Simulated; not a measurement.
# Structure of S₂Br₂

S₂Br₂ in the orthorhombic space group Aea2, with a = 13.950 Å, b = 6.895 Å and c = 5.273 Å. Cell and atoms were relaxed with r²SCAN.

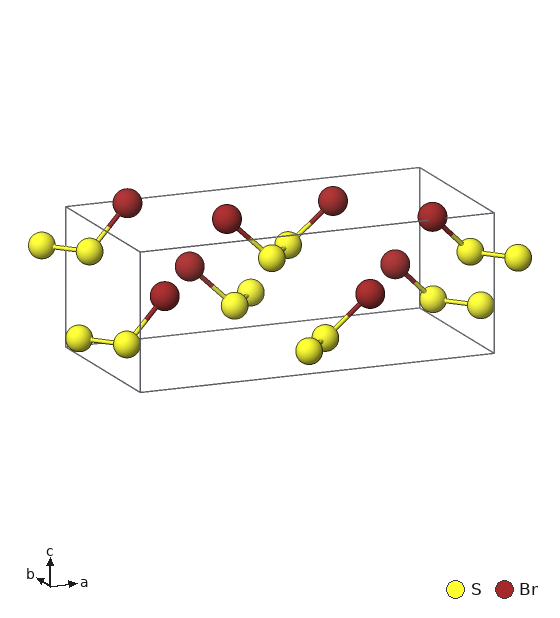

The frame is the conventional cell. Atoms beyond the cell are drawn where they complete the neighbours of those inside.

## Read from the plot

1. How many Br or S atoms surround each S, and how far away?
2. And seen from Br: to which atoms is it bound?

## Answers

1. One S and one Br, one at 1.93 Å and one at 2.28 Å.
2. To one S.

The structure is taken as given: this run doesn't tell whether it is the form that the compound takes at room conditions.

Measured cost: 3.6 min on 1 thread of Arm Neoverse V1, shared host (cell relaxation, r2SCAN, SBr, 8 atoms, k-mesh 2×7×7, cutoff 500 eV).
